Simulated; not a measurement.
**Single-point calculation of TiSb₂**

System: TiSb₂ (I4/mcm, 6 atoms in the cell).
Method: DFT PBEsol, scalar-relativistic, plane waves, PAW, no spin polarisation.

The structure derives from an entry of the Crystallography Open Database. Figures and captions count atoms from 1; the log counts them from 0 in places.

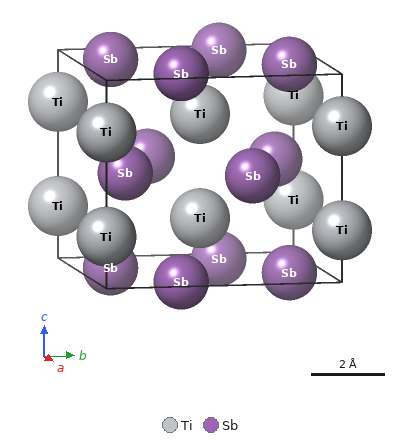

Figure 1. The input geometry (spheres-only view of the cell 2 times as large as that of the calculation, set on its symmetry axes, seen slightly off an axis). An atom can appear more than once, as a periodic image.

### Key numbers

```csv
quantity,value
outcome,converged
space group (tolerance 0.01 Å),I4/mcm (140)
electrons treated,84
free energy,−30582.9156 eV
Fermi energy,13.525 eV
gap on the k-point mesh,none (metallic)
pressure,−2.17 GPa
largest force (length of the vector),0.123 eV/Å
hardware,"2 threads of AMD EPYC (Zen 5), 32 GiB of memory available, shared host"
wall time,1.1 s (CPU time 2.1 s)
peak memory,0.51 GiB
```

### The input
```yaml
crystal:
  lattice:
    - [-3.33, 3.33, 2.909]
    - [3.33, -3.33, 2.909]
    - [3.33, 3.33, -2.909]
  atoms:
    - { symbol: Ti, position: [0.25, 0.25, 0.0] }
    - { symbol: Ti, position: [0.75, 0.75, 0.0] }
    - { symbol: Sb, position: [0.65156, 0.15156, 0.80312] }
    - { symbol: Sb, position: [0.15156, 0.34844, 0.5] }
    - { symbol: Sb, position: [0.34844, 0.84844, 0.19688] }
    - { symbol: Sb, position: [0.84844, 0.65156, 0.5] }
basis:
  ecutwfc: 420
kpoints:
  mp_grid: { grid: [4, 4, 4] }
hamiltonian:
  xc: pbesol
scf:
  occupations: { method: gaussian, width: 0.1 }
output:
  forces: true
  stress: true
  eigenvalues: true
```

Launch command:
```bash
dft run input.yaml --threads 2 --pin off --max-ram 5120MiB --backend cpu --events-out ev --progress --plain --runs-dir out
```

### The program's output
```
Engine: dft, x86_64-unknown-linux-gnu
Pseudopotentials: kind: paw
Pseudopotential: Ti, paw, valence charge 12, recommended cutoff 420 eV (normal), Ti.paw
Pseudopotential: Sb, paw, valence charge 15, recommended cutoff 420 eV (normal), Sb.paw
Functional definition: PBEsol
  exchange = pbesol_x
  correlation = pbesol_c
Crystal: 6 atoms, lattice volume = 129.030 Å³
Basis set: ecut = 420 eV, 2513 PW (Γ), exchange–correlation on 80×80×80 points (8 copies of the dense FFT grid, shifted against one another)
Bands: 51, of which v1, the nominal top of the filled ones, is band 42 counted from 1 (41 counted from 0)
Symmetry: 16 space group operations
Space group: I4/mcm (ITA 140), of the structure as read, at distance tolerance 5.1e-5 Å
k-points: 13 of 64
Non-local potential: Ti, projectors of the file, l = 0: 3, l = 1: 2, l = 2: 3, l = 3: 1
Non-local potential: Sb, projectors of the file, l = 0: 2, l = 1: 2, l = 2: 2, l = 3: 2
PAW form: soft (Blöchl's): semilocal exchange-correlation on the pseudo side does not see the compensation charge
PAW frozen core: Ti, regenerated for the run's functional, and the local potential with it (the file was generated under x = pbe(κ = 0.804, μ = 0.2195149727645171), c = pbe(β = 0.06672455060314922))
PAW frozen core: Sb, regenerated for the run's functional, and the local potential with it (the file was generated under x = pbe(κ = 0.804, μ = 0.2195149727645171), c = pbe(β = 0.06672455060314922))
PAW one-centre angular grid: Ti, 590 points (default); XC on 64 Gauss nodes
PAW one-centre angular grid: Sb, 590 points (default); XC on 64 Gauss nodes
Initial density: superposition of atomic densities (neutral atoms: chi_scale 0, normalization atom), corrected by the library's trained network
Initial wavefunctions: pseudopotential atomic-orbital guess
Functional: x = pbesol(κ = 0.804, μ = 0.12345679012345678), c = pbesol(β = 0.046)
SCF iter   1: F=—  HF=-30582.919725 eV  |F-HF|=—  |Δ(HF+E_count)|=         —  Δρ=5.45e-3  dr2=1.99e-2  ethr=1.77e-3  ⟨swp⟩=7.1  Hψ=2908  notcnv=0
preconditioner: auto → Resta (q_TF=auto, 2.540 Å⁻¹)  ε∞=8.4  [insulator: Δε(μ)=0.349 eV  Ē_g=6.356 eV  σ=0.100 eV  W_gap=0.83  n_scr=42 (ndim 8)  ℏωp=17.3 eV  f_vac=0.000  D(μ)=0.81/eV (n_scr^D=0)  ε∞_Penn≈8.4]
SCF iter   2: F=—  HF=-30582.915869 eV  |F-HF|=—  |Δ(HF+E_count)|=   3.86e-3  Δρ=2.70e-3  dr2=4.51e-3  ethr=2.37e-5  ⟨swp⟩=3.0  Hψ=1324  notcnv=0  defer=3
SCF iter   3: F=—  HF=-30582.915633 eV  |F-HF|=—  |Δ(HF+E_count)|=   2.36e-4  Δρ=4.80e-4  dr2=1.85e-4  ethr=5.37e-6  ⟨swp⟩=2.0  Hψ=1129  notcnv=0  defer=1
automatic band count: iteration 3 solves 50 bands in place of 51: the levels show a gap, and the empty bands left out lie too high to hold charge; the band table lists the bands solved (type scf.n_extra_bands for more)
SCF iter   4: F=—  HF=-30582.915645 eV  |F-HF|=—  |Δ(HF+E_count)|=   1.16e-5  Δρ=5.23e-5  dr2=3.47e-6  ethr=2.20e-7  ⟨swp⟩=2.0  Hψ=773  notcnv=0  defer=1
SCF iter   5: F=—  HF=-30582.915633 eV  |F-HF|=—  |Δ(HF+E_count)|=   1.14e-5  Δρ=1.26e-5  dr2=1.57e-7  ethr=4.13e-9  ⟨swp⟩=2.0  Hψ=1141  notcnv=0  defer=1
SCF iter   6: F=-30582.915633 eV  HF=-30582.915633 eV  |F-HF|=7.83e-9  |Δ(HF+E_count)|=   3.45e-8  Δρ=3.29e-6  dr2=1.48e-8  ethr=1.19e-10  ⟨swp⟩=8.2  Hψ=2569  notcnv=0
SCF 1 converged in 6 iterations: F = -30582.915633 eV  dr2 = 1.48e-8
  greatest PAW one-centre occupation: 0.999 electrons in one spin orbital (limit 2), on the Ti atom at site 1 (counted from 0), in its partial waves of l = 0
```

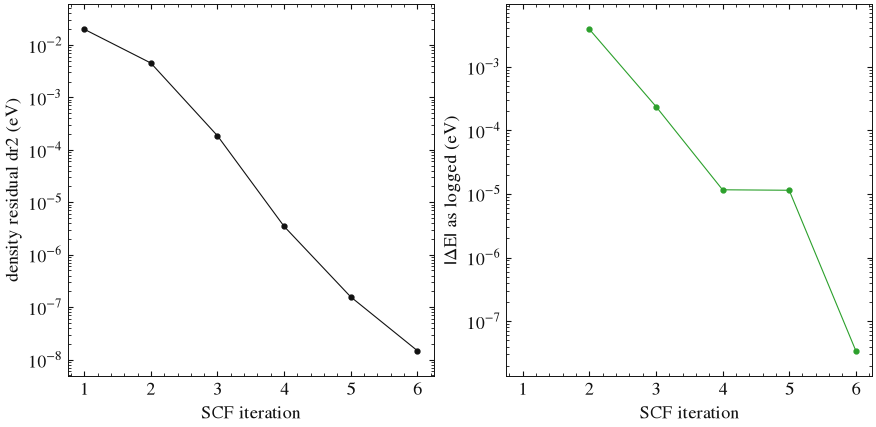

Figure 2. Convergence of the self-consistent field: density residual dr2 and size of the energy change against the SCF iteration. The residual falls at every step.

```
SCF converged after 6 iterations
Free energy (F): -30582.915633 eV
Harris-Foulkes:  -30582.915633 eV  (|F-HF|=7.83e-9)
Internal energy: -30582.911717 eV  (E = F + TS)
E sigma→0 (E₀):  -30582.913675 eV
Entropy (-TS):   -0.003916 eV (-0.653 meV/atom)
Fermi energy:    13.524621 eV
--- Per-component energies (eV) ---
  E_band       = -775.432253
  E_kinetic    = 1381.812698
  E_local      = -7038.550322  (includes V_loc(G=0)·N_el)
  E_nonlocal   = 1481.127256
  E_hartree    = 3181.461176
  E_xc         = -747.495658
  E_vxc        = -635.260812  (∫ρ·V_xc dr)
  E_paw        = -20049.587580  (= ΣΔE_a)
  E_vpaw       = -2327.483958  (= ΣTr[D̂ρ^β])
  E_aug_tail   = 0.000223  (compensation charges beyond the density's cutoff)
  E_ewald      = -8793.285707
  E_core_change = 1.606197  (= ΣΔE_core)
  E_smearing   = -0.003916  (= −TS)
  E_closure    = -0.000000  (closes the sum)
  Σ components = -30582.915633   (vs F -30582.915633, Δ=0.00e0)
--- Forces (eV/Å), atoms counted from 1 ---
  atom   1  Ti    -0.00000000    -0.00000000     0.00000000
  atom   2  Ti    -0.00000000    -0.00000000    -0.00000000
  atom   3  Sb     0.08670403     0.08670403    -0.00000000
  atom   4  Sb    -0.08670403     0.08670403     0.00000000
  atom   5  Sb    -0.08670403    -0.08670403     0.00000000
  atom   6  Sb     0.08670403    -0.08670403    -0.00000000
  max |Σ_I F_I| component: 8.33e-17 eV/Å
--- Stress (GPa, compression-positive) ---
       -1.728483      -0.000000      -0.000000
       -0.000000      -1.728483       0.000000
       -0.000000       0.000000      -3.038762
  P = ⅓ Tr σ = -2.1652 GPa (-21.652 kbar)
--- Band table (eV; the first three rows and the last of 13) ---
  k-point 0: bands = ["-43.2606", "-43.2187", "-19.7682", "-19.6866", "-19.6866", "-19.6432", "-19.6432", "-19.4016", "-15.5189", "-15.5129", "-15.4642", "-15.4185", "-15.4183", "-15.4183", "-15.4137", "-15.4137", "-15.3959", "-15.3707", "-15.3648", "-15.3648", "-15.3592", "-15.3591", "-15.3591", "-15.3569", "-15.3508", "-15.3311", "-15.3110", "-15.3110", "0.7648", "4.7469", "5.7045", "5.7045", "8.7368", "9.4796", "9.4796", "9.8449", "9.9646", "10.5681", "10.5681", "11.0423", "11.9208", "12.6705", "13.9009", "14.3303", "14.9661", "14.9661", "15.2568", "15.2568", "15.4196", "15.9613"]
  k-point 1: bands = ["-43.2605", "-43.2187", "-19.7690", "-19.6883", "-19.6859", "-19.6444", "-19.6426", "-19.4021", "-15.5224", "-15.5146", "-15.4727", "-15.4309", "-15.4158", "-15.4157", "-15.4149", "-15.3953", "-15.3894", "-15.3746", "-15.3681", "-15.3636", "-15.3622", "-15.3571", "-15.3528", "-15.3524", "-15.3490", "-15.3394", "-15.3115", "-15.3077", "1.1568", "4.3012", "4.7891", "5.7537", "9.0020", "9.1598", "9.6405", "9.7088", "10.0038", "10.9845", "11.5569", "11.7467", "11.8314", "12.3640", "14.2164", "14.5548", "14.9393", "15.2264", "15.3502", "15.3589", "15.6751", "16.0297"]
  k-point 2: bands = ["-43.2605", "-43.2187", "-19.7698", "-19.6901", "-19.6852", "-19.6456", "-19.6421", "-19.4026", "-15.5255", "-15.5148", "-15.4804", "-15.4337", "-15.4187", "-15.4160", "-15.4137", "-15.3884", "-15.3791", "-15.3751", "-15.3725", "-15.3639", "-15.3623", "-15.3582", "-15.3485", "-15.3475", "-15.3462", "-15.3432", "-15.3122", "-15.3073", "1.8827", "3.2097", "4.3701", "5.8037", "8.7947", "9.6061", "9.7659", "9.8709", "10.5458", "10.9220", "11.1620", "11.5348", "12.8419", "12.8736", "13.8032", "14.2149", "14.5057", "15.2757", "15.4910", "15.5168", "16.0821", "16.5545"]
  k-point 12: bands = ["-43.2604", "-43.2187", "-19.7714", "-19.6887", "-19.6887", "-19.6446", "-19.6446", "-19.4037", "-15.5290", "-15.5227", "-15.4876", "-15.4616", "-15.4077", "-15.4077", "-15.3918", "-15.3918", "-15.3756", "-15.3755", "-15.3755", "-15.3609", "-15.3593", "-15.3593", "-15.3440", "-15.3428", "-15.3421", "-15.3385", "-15.3138", "-15.3138", "3.0279", "3.8677", "3.8677", "3.9042", "7.3932", "7.7762", "10.3010", "10.3010", "11.0345", "11.5613", "12.7280", "13.0245", "13.0974", "14.0718", "14.0718", "14.1637", "14.2987", "15.4362", "15.4362", "15.7814", "15.7814", "16.0871"]
```

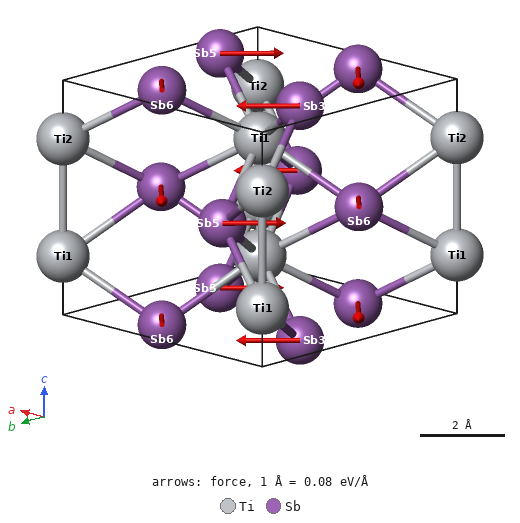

Figure 3. Forces on the atoms as red arrows (ball-and-stick view of the cell 2 times as large as that of the calculation, set on its symmetry axes, seen at an oblique angle; atoms are numbered from 1 in the order of the input). The largest act on all 4 Sb atoms (0.12 eV/Å). The geometry is not a stationary point of this energy.

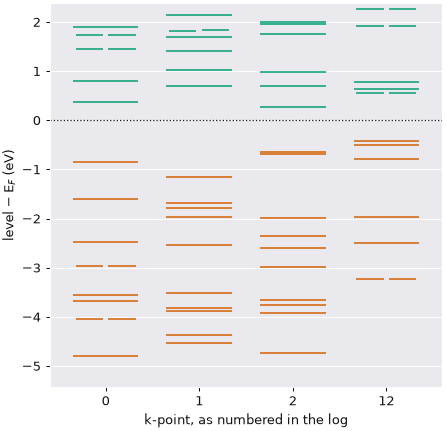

Figure 4. Kohn–Sham levels near the Fermi level (dotted) at the few k-points that the log prints; levels within 0.02 eV of each other stand side by side. The system is metallic on the full mesh.
